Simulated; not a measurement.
In doubt: masses and optical values from hybrid runs of this build are listed as unsure (in some of the runs), which bears on the screening that GW takes from such a start.

System: AlBO3 (R-3c).

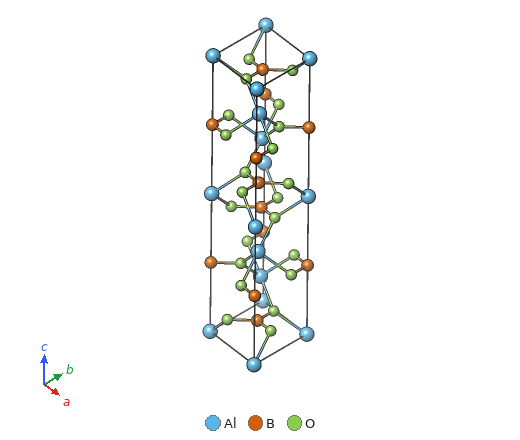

The structure (aluminium blue, boron orange, oxygen green). Bonds to atoms that aren't drawn are left out. Some periodic images of atoms are drawn too.

```
Al B O
1.0
     2.23190    1.28859    4.58167
    -2.23190    1.28859    4.58167
     0.00000   -2.57718    4.58167
Al B O
2 2 6
Direct
  0.00000 0.00000 0.00000
  0.50000 0.50000 0.50000
  0.25000 0.25000 0.25000
  0.75000 0.75000 0.75000
  0.94098 0.55902 0.25000
  0.25000 0.94098 0.55902
  0.55902 0.25000 0.94098
  0.05902 0.44098 0.75000
  0.75000 0.05902 0.44098
  0.44098 0.75000 0.05902
```

The cell and positions come from the Crystallography Open Database and are kept as given unless a step says otherwise. PAW set soft_2, made with PBE.

Gaps computed with an electronic-structure code without a self-energy: HSE06 7.93 eV, r2SCAN 6.84 eV and PBE0 8.71 eV.

Q: What gap should G0W0 on HSE06 give (4×4×4 mesh, 329 empty bands, screening to 150 eV, default PAW files)?

About 9.37 eV: on its mesh the run moves the gap from 7.93 eV by +1.44 eV. Among the scalar-relativistic levels given, PBE0 is nearest (−0.66 eV). Bands and cutoff are finite, so the gap is not at the basis limit. The miss can reach some tenths of an eV and take either sign; the mesh is an error of its own.

Measured cost of this study's runs, whether or not they are used above (AlBO3, 10 atoms), all on 1 × NVIDIA H100 80GB HBM3 (shared by up to 3 runs) with 3 threads of AMD EPYC 7R13 (Zen 3), shared host:

| run | level | k-mesh | cutoff | empty bands | screening cutoff | frequencies | wall time |
| --- | --- | --- | --- | --- | --- | --- | --- |
| SCF and bands | HSE06 | 4×4×4 | 420 eV | – | – | – | 23 s |
| SCF and bands | r2SCAN | 6×6×6 | 500 eV | – | – | – | 7.4 s |
| G0W0 | HSE06 | 4×4×4 | 420 eV | 329 | 150 eV | contour deformation | 43 s |
| SCF and bands | PBE0 | 4×4×4 | 420 eV | – | – | – | 40 s |

[Paths, hosts, dates, memory and timing lines, banners, echoed tables and standing remarks are left out of the program output.]

[Logs are printed without paths, hosts, clocks, repeated set-up lines and the standing remarks that a program may print on its own settings, such as how far it seeks lower states.]

[Runs of the session that timed out or met a known fault of the program may be left out.]

[Cells called generated may have been cut or substituted from an entry of the Crystallography Open Database or the Materials Project.]

[Hosts, paths, dates, database ids (printed as entryN), source tags and the programs' standing remarks are cut or masked in the printed files.]
